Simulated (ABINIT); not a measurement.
# CdS (Greenockite): making up for missing bands

Aim: few bands, with and without a completion of the sum over empty states, for CdS (Greenockite).

Program: ABINIT 10.8.3. Level of theory: PBE and many-body steps on it, plane waves. Results are calculated unless marked as measured.

The database entry behind the starting cell differs from later determinations by our own check (about 0.35 % long), so it need not match the best structure at ambient conditions.

### Step 1. The structure

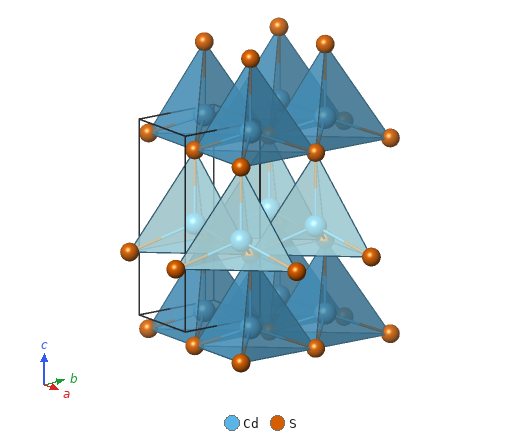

The starting structure, seen slightly off an axis (cadmium blue, sulfur orange). 2×2×1 cells are drawn. Some periodic images of atoms are drawn too.

The cell and positions come from the Crystallography Open Database and are kept as given unless a step says otherwise.

### Step 2. Empty states on the mesh, 3×3×2 mesh, 181 bands

This step: ABINIT 10.8.3; DFT, PBE, plane waves, norm-conserving pseudopotentials.

The sums over transitions need many empty states on a uniform mesh; this step solves for them.

run.abi

```
acell 3*1.0 Angstrom
rprim 
  4.149999999997 0.000000000001 0.000000000000
  -2.074999999999 3.594005425702 0.000000000000
  0.000000000000 0.000000000000 6.737000000000
ntypat 2
znucl 48 16
natom 4
typat 1 1 2 2
xred 
  0.333333333333 0.666666666667 0.000000000000
  0.666666666667 0.333333333333 0.500000000000
  0.333333333333 0.666666666667 0.375000000000
  0.666666666667 0.333333333333 0.875000000000
pp_dirpath "pseudos"
pseudos "Cd.upf, S.upf"
ecut 47
ngkpt 3 3 2
nshiftk 1
shiftk 0 0 0
kptopt 1
chksymbreak 0
iscf -2
irdden 1
istwfk *1
nband 181
nbdbuf 16
tolwfr 1e-09
nstep 60
prtvol 0
indata_prefix "in"
outdata_prefix "out"
tmpdata_prefix "tmp"
```

The run is started by

```console
$ OMP_NUM_THREADS=1 mpirun -n 6 abinit run.abi > log
```

Numbers of over 12 decimals in the logs are rounded to 6 here.

Log:

```text
.Version 10.8.3 of ABINIT. v10.8.2 released Aug 2026.

 Symmetries : space group P6_3 m c (#186); Bravais hP (primitive hexag.)
[... echo of the input left out ...]
== DATASET  1 ==================================================================
-   mpi_nproc: 6, omp_nthreads: 1 (-1 if OMP is not activated)

--- !DatasetInfo
iteration_state: {dtset: 1, }
dimensions: {natom: 4, nkpt: 6, mband: 181, nsppol: 1, nspinor: 1, nspden: 1, mpw: 10458, }
cutoff_energies: {ecut:  47.0, pawecutdg:  -1.0, }
[...]
2.51947    2.57102    2.57102    2.57639    2.57684    2.57710    2.57710    2.64755
   2.66986    2.69772    2.69772    2.70129    2.72343    2.72349    2.74127    2.74150
   2.75471    2.76418    2.76424    2.77969    2.78193
 prteigrs : prtvol=0 or 1, do not print more k-points.

== END DATASET(S) ==============================================================
================================================================================

 -outvars: echo values of variables after computation  --------
            nband         181
             nkpt           6
          spgroup         186
 [... the other variables as echoed above ...]

 Calculation completed.
```

Run time: 3.4 min. Hardware: 6 MPI ranks of Arm Neoverse N1, shared host; peak memory 0.78 GiB.

Numbers from this step:

* gap: 1.175 eV
* k of the valence top: 0, 0, 0
* k of the conduction bottom: 0, 0, 0
* least direct gap: 1.175 eV
* k points computed: 6
* lowest point of the top converged band, above the valence top: 65.1593 eV

On this mesh the gap is 1.175 eV.

The density comes from a self-consistent run that is not shown.

### Step 3. Screening, 3×3×2 mesh, 165 bands, screening to 152.4 eV

The RPA dielectric matrix is built and inverted for each q.

This step: RPA screening on PBE, plane waves, norm-conserving pseudopotentials.

Changes to run.abi since step 2:

```diff
@@ -22,10 +22,11 @@
 chksymbreak 0
-iscf -2
-irdden 1
 istwfk *1
-nband 181
-nbdbuf 16
-tolwfr 1e-09
-nstep 60
-prtvol 0
+occopt 1
+irdwfk 1
+optdriver 3
+nband 165
+ecuteps 5.6
+inclvkb 2
+awtr 1
+symchi 1
 indata_prefix "in"
```

The run is started by

```console
$ OMP_NUM_THREADS=1 mpirun -n 8 abinit run.abi > log
```

Log:

```text
.Version 10.8.3 of ABINIT. v10.8.2 released Aug 2026.

 Symmetries : space group P6_3 m c (#186); Bravais hP (primitive hexag.)
[... echo of the input left out ...]
== DATASET  1 ==================================================================
-   mpi_nproc: 8, omp_nthreads: 1 (-1 if OMP is not activated)

--- !DatasetInfo
iteration_state: {dtset: 1, }
dimensions: {natom: 4, nkpt: 6, mband: 165, nsppol: 1, nspinor: 1, nspden: 1, mpw: 10458, }
cutoff_energies: {ecut:  47.0, pawecutdg:  -1.0, }
electrons: {nelect:   5.20000000E+01, charge:   0.00000000E+00, occopt:   1.00000000E+00, tsmear:   1.00000000E-02, }

 SCREENING: Calculation of the susceptibility and dielectric matrices

 Based on a program developped by R.W. Godby, V. Olevano, G. Onida, and L. Reining.
 Incorporated in ABINIT by V. Olevano, G.-M. Rignanese, and M. Torrent.
.Using double precision arithmetic ; gwpc =  8

[... cell and pseudopotentials left out ...]
--------------------------------------------------------------------------------

 ==== K-mesh for the wavefunctions ====
 Number of points in the irreducible wedge :     6
[... list of points left out ...]
 Together with 12 symmetry operations and time-reversal symmetry
 yields    18 points in the full Brillouin Zone.

 ==== Q-mesh for the screening function ====
 Number of points in the irreducible wedge :     6
[... list of points left out ...]
 Together with 12 symmetry operations and time-reversal symmetry
 yields    18 points in the full Brillouin Zone.

 setmesh: FFT mesh size selected  =    30x   30x   54
          total number of points  =        48600

 vcoul_init : cutoff-mode = AUXILIARY_FUNCTION
 q-points for optical limit:   1
     1)      0.000010    0.000020    0.000030

- screening: taking advantage of time-reversal symmetry
- Maximum band index for partially occupied states nbvw = 26
- Remaining bands to be divided among processors   nbcw = 139
- Number of bands treated by each node ~17

 Number of electrons calculated from density =   52.0000; Expected =   52.0000
 average of density, n =  0.076686
 r_s =    1.4602
 omega_plasma =   26.7124 [eV]

 calculating chi0 at frequencies [eV] :
  1    0.000000E+00    0.000000E+00
  2    0.000000E+00    2.671236E+01

--------------------------------------------------------------------------------
  q-point number  1        q = ( 0.000000, 0.000000, 0.000000) [r.l.u.]
--------------------------------------------------------------------------------
[... chi0 elements left out ...]
 For q-point:  0.000010 0.000020 0.000030
  dielectric constant =  13.9120
  dielectric constant without local fields =  14.7243

  Average fulfillment of the sum rule on Im[epsilon] for q-point    1 :     59.73  [%]
[... wings left out ...]
  q-point number  2        q = ( 0.333333, 0.000000, 0.000000) [r.l.u.]
--------------------------------------------------------------------------------
[... chi0 elements left out ...]
  Average fulfillment of the sum rule on Im[epsilon] for q-point    2 :     64.46  [%]

 [... 4 further q-points ...]
```

It took 2.6 min on 8 MPI ranks; peak memory 2.9 GiB.

Numbers from this step:

```yaml
eps_infinity_with_local_fields_on_this_mesh_along_the_program_s_q_direction: 13.91
the_same_without_local_fields: 14.72
plasma_frequency: 26.71 eV
plane_waves_in_the_screening_matrix: 403
```

Local fields lower ε∞ by 6 %. On a Γ-centred mesh this coarse the value itself is usually too large, while a short band sum pulls it down.

### Step 4. 165 bands

The self-energy is evaluated for the states that the input lists, and the levels follow from it, in one-shot runs by the linearised quasiparticle equation.

This step: G0W0 on PBE, plane waves, norm-conserving pseudopotentials.

Changes to run.abi since step 3:

```diff
@@ -25,8 +25,15 @@
 irdwfk 1
-optdriver 3
+optdriver 4
 nband 165
+gwcalctyp 0
+ecutsigx 47
+symsigma 1
+nkptgw 1
+kptgw 
+  0.0000000000 0.0000000000 0.0000000000
+bdgw 
+  25 28
 ecuteps 5.6
-inclvkb 2
-awtr 1
-symchi 1
+irdscr 1
+ppmodel 1
 indata_prefix "in"
```

Log:

```text
.Version 10.8.3 of ABINIT. v10.8.2 released Aug 2026.

 Symmetries : space group P6_3 m c (#186); Bravais hP (primitive hexag.)
[... echo of the input left out ...]
== DATASET  1 ==================================================================
-   mpi_nproc: 8, omp_nthreads: 1 (-1 if OMP is not activated)

--- !DatasetInfo
iteration_state: {dtset: 1, }
dimensions: {natom: 4, nkpt: 6, mband: 165, nsppol: 1, nspinor: 1, nspden: 1, mpw: 10458, }
cutoff_energies: {ecut:  47.0, pawecutdg:  -1.0, }
electrons: {nelect:   5.20000000E+01, charge:   0.00000000E+00, occopt:   1.00000000E+00, tsmear:   1.00000000E-02, }

 SIGMA: Calculation of the GW corrections

 Based on a program developped by R.W. Godby, V. Olevano, G. Onida, and L. Reining.
 Incorporated in ABINIT by V. Olevano, G.-M. Rignanese, and M. Torrent.
.Using double precision arithmetic ; gwpc =  8

[... cell and pseudopotentials left out ...]
--------------------------------------------------------------------------------

 ==== K-mesh for the wavefunctions ====
 Number of points in the irreducible wedge :     6
[... list of points left out ...]
 Together with 12 symmetry operations and time-reversal symmetry
 yields    18 points in the full Brillouin Zone.

 ==== Q-mesh for screening function ====
 Number of points in the irreducible wedge :     6
[... list of points left out ...]
 Together with 12 symmetry operations and time-reversal symmetry
 yields    18 points in the full Brillouin Zone.

 vcoul_init : cutoff-mode = AUXILIARY_FUNCTION
 q-points for optical limit:   1
     1)      0.000010    0.000020    0.000030
 setmesh: FFT mesh size selected  =    45x   45x   80
          total number of points  =       162000

 Number of electrons calculated from density =   52.0000; Expected =   52.0000
 average of density, n =  0.076686
 r_s =    1.4602
 omega_plasma =   26.7124 [eV]

 === KS Band Gaps ===
  >>>> For spin  1
   Minimum direct gap =   1.1750 [eV], located at k-point      :   0.0000  0.0000  0.0000
   Fundamental gap    =   1.1750 [eV], Top of valence bands at :   0.0000  0.0000  0.0000
                                       Bottom of conduction at :   0.0000  0.0000  0.0000
 SIGMA fundamental parameters:
 PLASMON POLE MODEL  1
 number of plane-waves for SigmaX                10383
 number of plane-waves for SigmaC and W            403
 number of plane-waves for wavefunctions         10383
 number of bands                                   165
 number of independent spin polarizations            1
 number of spinorial components                      1
 number of k-points in IBZ                           6
 number of q-points in IBZ                           6
 number of symmetry operations                      12
 number of k-points in BZ                           18
 number of q-points in BZ                           18
 number of frequencies for dSigma/dE                 9
 frequency step for dSigma/dE [eV]                0.25
 number of omega for Sigma on real axis              0
 max omega for Sigma on real axis  [eV]           0.00
 zcut for avoiding poles [eV]                     0.10

 EPSILON^-1 parameters (SCR file):
 dimension of the eps^-1 matrix on file            403
 dimension of the eps^-1 matrix used               403
 number of plane-waves for wavefunctions         10383
 number of bands                                   165
 number of q-points in IBZ                           6
 number of frequencies                               2
 number of real frequencies                          1
 number of imag frequencies                          1

 matrix elements of self-energy operator (all in [eV])

 Perturbative Calculation

--- !SelfEnergy_ee
iteration_state: {dtset: 1, }
kpoint     : [   0.000,    0.000,    0.000, ]
spin       : 1
KS_gap     :    1.175
QP_gap     :    2.006
Delta_QP_KS:    0.831
data: !SigmaeeData |
     Band     E0 <VxcDFT>   SigX SigC(E0)      Z dSigC/dE  Sig(E)    E-E0       E
       25   4.259 -15.271 -18.229   2.336   0.778  -0.285 -15.754  -0.484   3.775
       26   4.259 -15.271 -18.229   2.336   0.778  -0.285 -15.754  -0.484   3.775
       27   5.434 -10.670  -6.577  -3.665   0.812  -0.231 -10.323   0.347   5.781
       28   7.023 -11.014  -6.546  -3.890   0.814  -0.228 -10.544   0.470   7.493

== END DATASET(S) ==============================================================
================================================================================

 -outvars: echo values of variables after computation  --------
           etotal      0.0000000000E+00
            nband         165
             nkpt           6
          spgroup         186
 [... the other variables as echoed above ...]

 Calculation completed.
```

The job ended after 16 s (8 MPI ranks; peak memory 2.1 GiB; 2 min of CPU time).

This step gave:

```
G0W0 gap on the points computed              : 2.006 eV
starting gap on the mesh                     : 1.175 eV
k of the valence top                         : 0, 0, 0
k of the conduction bottom                   : 0, 0, 0
Z at the valence top                         : 0.778
Z at the conduction bottom                   : 0.812
least direct G0W0 gap on the computed points : 2.006 eV
```

The gap on the mesh goes from 1.18 eV to 2.01 eV, a correction of +0.83 eV.

### Step 5. Screening, 3×3×2 mesh, 38 bands, screening to 152.4 eV

This step: RPA screening on PBE, plane waves, norm-conserving pseudopotentials.

Changes to run.abi since step 4:

```diff
@@ -25,15 +25,8 @@
 irdwfk 1
-optdriver 4
-nband 165
-gwcalctyp 0
-ecutsigx 47
-symsigma 1
-nkptgw 1
-kptgw 
-  0.0000000000 0.0000000000 0.0000000000
-bdgw 
-  25 28
+optdriver 3
+nband 38
 ecuteps 5.6
-irdscr 1
-ppmodel 1
+inclvkb 2
+awtr 1
+symchi 1
 indata_prefix "in"
```

Log:

```text
.Version 10.8.3 of ABINIT. v10.8.2 released Aug 2026.

 Symmetries : space group P6_3 m c (#186); Bravais hP (primitive hexag.)
[... echo of the input left out ...]
== DATASET  1 ==================================================================
-   mpi_nproc: 8, omp_nthreads: 1 (-1 if OMP is not activated)

--- !DatasetInfo
iteration_state: {dtset: 1, }
dimensions: {natom: 4, nkpt: 6, mband: 38, nsppol: 1, nspinor: 1, nspden: 1, mpw: 10458, }
cutoff_energies: {ecut:  47.0, pawecutdg:  -1.0, }
electrons: {nelect:   5.20000000E+01, charge:   0.00000000E+00, occopt:   1.00000000E+00, tsmear:   1.00000000E-02, }

 SCREENING: Calculation of the susceptibility and dielectric matrices

 Based on a program developped by R.W. Godby, V. Olevano, G. Onida, and L. Reining.
 Incorporated in ABINIT by V. Olevano, G.-M. Rignanese, and M. Torrent.
.Using double precision arithmetic ; gwpc =  8

[... cell and pseudopotentials left out ...]
--------------------------------------------------------------------------------

 ==== K-mesh for the wavefunctions ====
 Number of points in the irreducible wedge :     6
[... list of points left out ...]
 Together with 12 symmetry operations and time-reversal symmetry
 yields    18 points in the full Brillouin Zone.

 ==== Q-mesh for the screening function ====
 Number of points in the irreducible wedge :     6
[... list of points left out ...]
 Together with 12 symmetry operations and time-reversal symmetry
 yields    18 points in the full Brillouin Zone.

 setmesh: FFT mesh size selected  =    30x   30x   54
          total number of points  =        48600

 vcoul_init : cutoff-mode = AUXILIARY_FUNCTION
 q-points for optical limit:   1
     1)      0.000010    0.000020    0.000030

- screening: taking advantage of time-reversal symmetry
- Maximum band index for partially occupied states nbvw = 26
- Remaining bands to be divided among processors   nbcw = 12
- Number of bands treated by each node ~1

 Number of electrons calculated from density =   52.0000; Expected =   52.0000
 average of density, n =  0.076686
 r_s =    1.4602
 omega_plasma =   26.7124 [eV]

 calculating chi0 at frequencies [eV] :
  1    0.000000E+00    0.000000E+00
  2    0.000000E+00    2.671236E+01

--------------------------------------------------------------------------------
  q-point number  1        q = ( 0.000000, 0.000000, 0.000000) [r.l.u.]
--------------------------------------------------------------------------------
[... chi0 elements left out ...]
 For q-point:  0.000010 0.000020 0.000030
  dielectric constant =  13.5935
  dielectric constant without local fields =  14.4577

  Average fulfillment of the sum rule on Im[epsilon] for q-point    1 :     13.34  [%]
[... wings left out ...]
  q-point number  2        q = ( 0.333333, 0.000000, 0.000000) [r.l.u.]
--------------------------------------------------------------------------------
[... chi0 elements left out ...]
  Average fulfillment of the sum rule on Im[epsilon] for q-point    2 :     18.61  [%]

 [... 4 further q-points ...]
```

Run time: 27 s. Hardware: 8 MPI ranks; peak memory 2 GiB.

Numbers from this step:

```yaml
eps_infinity_with_local_fields_on_this_mesh_along_the_program_s_q_direction: 13.59
the_same_without_local_fields: 14.46
plasma_frequency: 26.71 eV
plane_waves_in_the_screening_matrix: 403
```

### Step 6. 38 bands

This step: G0W0 on PBE, plane waves, norm-conserving pseudopotentials.

Changes to run.abi since step 5:

```diff
@@ -25,8 +25,15 @@
 irdwfk 1
-optdriver 3
+optdriver 4
 nband 38
+gwcalctyp 0
+ecutsigx 47
+symsigma 1
+nkptgw 1
+kptgw 
+  0.0000000000 0.0000000000 0.0000000000
+bdgw 
+  25 28
 ecuteps 5.6
-inclvkb 2
-awtr 1
-symchi 1
+irdscr 1
+ppmodel 1
 indata_prefix "in"
```

Log:

```text
.Version 10.8.3 of ABINIT. v10.8.2 released Aug 2026.

 Symmetries : space group P6_3 m c (#186); Bravais hP (primitive hexag.)
[... echo of the input left out ...]
== DATASET  1 ==================================================================
-   mpi_nproc: 8, omp_nthreads: 1 (-1 if OMP is not activated)

--- !DatasetInfo
iteration_state: {dtset: 1, }
dimensions: {natom: 4, nkpt: 6, mband: 38, nsppol: 1, nspinor: 1, nspden: 1, mpw: 10458, }
cutoff_energies: {ecut:  47.0, pawecutdg:  -1.0, }
electrons: {nelect:   5.20000000E+01, charge:   0.00000000E+00, occopt:   1.00000000E+00, tsmear:   1.00000000E-02, }

 SIGMA: Calculation of the GW corrections

 Based on a program developped by R.W. Godby, V. Olevano, G. Onida, and L. Reining.
 Incorporated in ABINIT by V. Olevano, G.-M. Rignanese, and M. Torrent.
.Using double precision arithmetic ; gwpc =  8

[... cell and pseudopotentials left out ...]
--------------------------------------------------------------------------------

 ==== K-mesh for the wavefunctions ====
 Number of points in the irreducible wedge :     6
[... list of points left out ...]
 Together with 12 symmetry operations and time-reversal symmetry
 yields    18 points in the full Brillouin Zone.

 ==== Q-mesh for screening function ====
 Number of points in the irreducible wedge :     6
[... list of points left out ...]
 Together with 12 symmetry operations and time-reversal symmetry
 yields    18 points in the full Brillouin Zone.

 vcoul_init : cutoff-mode = AUXILIARY_FUNCTION
 q-points for optical limit:   1
     1)      0.000010    0.000020    0.000030
 setmesh: FFT mesh size selected  =    45x   45x   80
          total number of points  =       162000

 Number of electrons calculated from density =   52.0000; Expected =   52.0000
[...]
number of k-points in IBZ                           6
 number of q-points in IBZ                           6
 number of symmetry operations                      12
 number of k-points in BZ                           18
 number of q-points in BZ                           18
 number of frequencies for dSigma/dE                 9
 frequency step for dSigma/dE [eV]                0.25
 number of omega for Sigma on real axis              0
 max omega for Sigma on real axis  [eV]           0.00
 zcut for avoiding poles [eV]                     0.10

 EPSILON^-1 parameters (SCR file):
 dimension of the eps^-1 matrix on file            403
 dimension of the eps^-1 matrix used               403
 number of plane-waves for wavefunctions         10383
 number of bands                                    38
 number of q-points in IBZ                           6
 number of frequencies                               2
 number of real frequencies                          1
 number of imag frequencies                          1

 matrix elements of self-energy operator (all in [eV])

 Perturbative Calculation

--- !SelfEnergy_ee
iteration_state: {dtset: 1, }
kpoint     : [   0.000,    0.000,    0.000, ]
spin       : 1
KS_gap     :    1.175
QP_gap     :    2.235
Delta_QP_KS:    1.060
data: !SigmaeeData |
     Band     E0 <VxcDFT>   SigX SigC(E0)      Z dSigC/dE  Sig(E)    E-E0       E
       25   4.259 -15.271 -18.229   3.399   0.778  -0.285 -14.928   0.343   4.602
       26   4.259 -15.271 -18.229   3.399   0.778  -0.285 -14.928   0.343   4.602
       27   5.434 -10.670  -6.577  -2.370   0.815  -0.228  -9.267   1.403   6.837
       28   7.023 -11.014  -6.546  -2.421   0.817  -0.225  -9.343   1.671   8.694

== END DATASET(S) ==============================================================
================================================================================

 -outvars: echo values of variables after computation  --------
           etotal      0.0000000000E+00
            nband          38
             nkpt           6
          spgroup         186
 [... the other variables as echoed above ...]

 Calculation completed.
```

Run time: 9.9 s. Hardware: 8 MPI ranks; peak memory 1.8 GiB; 78 s of CPU time.

This step gave:

```
G0W0 gap on the points computed              : 2.235 eV
starting gap on the mesh                     : 1.175 eV
k of the valence top                         : 0, 0, 0
k of the conduction bottom                   : 0, 0, 0
Z at the valence top                         : 0.778
Z at the conduction bottom                   : 0.815
least direct G0W0 gap on the computed points : 2.235 eV
```

Against G0W0 in ABINIT (3×3×2 mesh, 165 bands, screening to 152.4 eV, Godby-Needs plasmon pole), the gap moves by +0.229 eV.

[end of part 1 of 2]

[Paths, hosts, dates, memory and timing lines, banners, echoed tables and standing remarks are left out of the program output.]

[Logs are printed without paths, hosts, clocks, repeated set-up lines and the standing remarks that a program may print on its own settings, such as how far it seeks lower states.]

[Runs of the session that timed out or met a known fault of the program may be left out.]

[Hosts, paths, dates, database ids (printed as entryN), source tags and the programs' standing remarks are cut or masked in the printed files.]

[G0W0 gaps are taken among the corrected bands and points alone; a level outside them can change the order at an edge.]

[Where the unnamed code stands beside ABINIT at settings called matched, ABINIT's density can come from a denser mesh and the files from another edition; pairs whose starting gaps differed by over 0.03 eV were left out, so agreement reads better than it is.]
